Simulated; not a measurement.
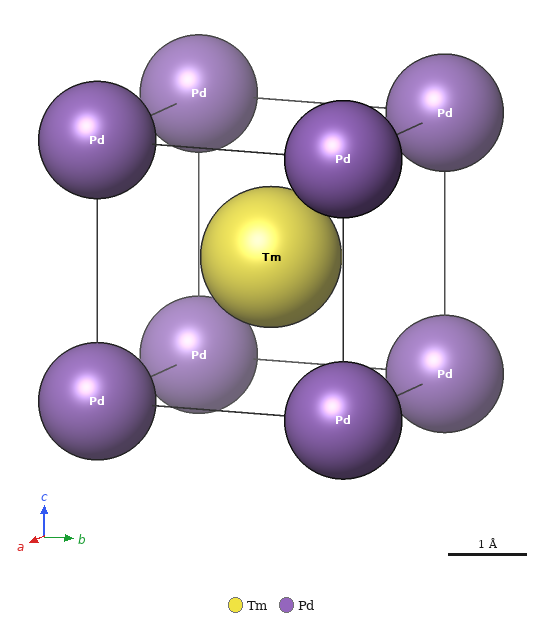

*The structure as given in the input (spheres-only view of the cell of the calculation, seen slightly off an axis).*

# Run report: TmPd, single-point calculation (part 1 of 3)

The run: single-point calculation of TmPd (Pm-3m, 2 atoms in the cell). Method and program: DFT, PBE, PAW with the program's default frozen-core files, fully relativistic files with spin-orbit coupling.

The structure derives from an entry of the Crystallography Open Database. It belongs to a series of runs on one base structure; here: spin-orbit coupling, moments along 001, PAW files. Figures and captions count atoms from 1; the log counts them from 0 in places.

## Output
```
settings of this run that can trade accuracy for cost: output.eigenvalues: false. Do not mix this run's numbers with those of runs without the same settings; the input reference describes each key
Tm: projections on atomic orbitals take those of the free atom [Kr 4d10] 4f13 5s2 5p6 5d0 6s2, of charge +0.00 (hamiltonian.pseudopotentials.projection_atoms); the dataset's partial waves leave at most 2.3e-4 of an orbital's norm unspanned inside its sphere
Engine: dft, x86_64-unknown-linux-gnu
Pseudopotentials: kind: paw_fr
Pseudopotential: Tm, paw_fr, valence charge 23, recommended cutoff 420 eV (normal), Tm.paw#standard-fr
Pseudopotential: Pd, paw_fr, valence charge 18, recommended cutoff 420 eV (normal), Pd.paw#standard-fr
Functional definition: PBE
  parameter kappa = 0.804
  parameter beta = 0.06672455060314922
  exchange = pbe_x(kappa = kappa, mu = beta*pi^2/3)
  correlation = pbe_c(beta = beta)
Crystal: 2 atoms, lattice volume = 40.601 Å³
Basis set: ecut = 420 eV, 751 PW (Γ)
Bands: 50, of which v1, the nominal top of the filled ones, is band 41 counted from 1 (40 counted from 0)
Symmetry: 8 space group operations + 8 with time reversal
Magnetic group: BNS 123.345 (UNI 1005), of the structure as read, at distance tolerance 3.4e-5 Å
k-points: 75 of 729 (time reversal used)
Projection manifold: j_resolved (fully-relativistic pseudo-atomic orbitals)
Non-local potential: Tm, projectors of the file, l = 0: 3, l = 1: 4, l = 2: 4, l = 3: 6
Non-local potential: Pd, projectors of the file, l = 0: 2, l = 1: 4, l = 2: 4, l = 3: 2
PAW form: soft (Blöchl's): semilocal exchange-correlation on the pseudo side does not see the compensation charge
PAW one-centre angular grid: Tm, 590 points (default); XC on 64 Gauss nodes
PAW one-centre angular grid: Pd, 590 points (default); XC on 64 Gauss nodes
Initial density: superposition of atomic densities (chi_scale 0.1, normalization cell, long waves kept (reshape's long-wave potential 0.00 eV rms))
Starting moments: Σ|m| = 1.4 μB on 1 of 2 sites
Initial wavefunctions: pseudopotential atomic-orbital guess
Functional: x = pbe(κ = 0.804, μ = 0.2195149727645171), c = pbe(β = 0.06672455060314922)
```

Cost: the run behind this (2 atoms in its input) took 38 s of wall time on 2 threads of AMD EPYC 9R45 (Zen 5), with a peak memory of 0.67 GiB. Launch command: `dft run input.yaml --threads 2 --pin off --max-ram 4096MiB --backend cpu --events-out ev --progress --plain --runs-dir out`. The host was shared, so the time is rough. The program was a development build.
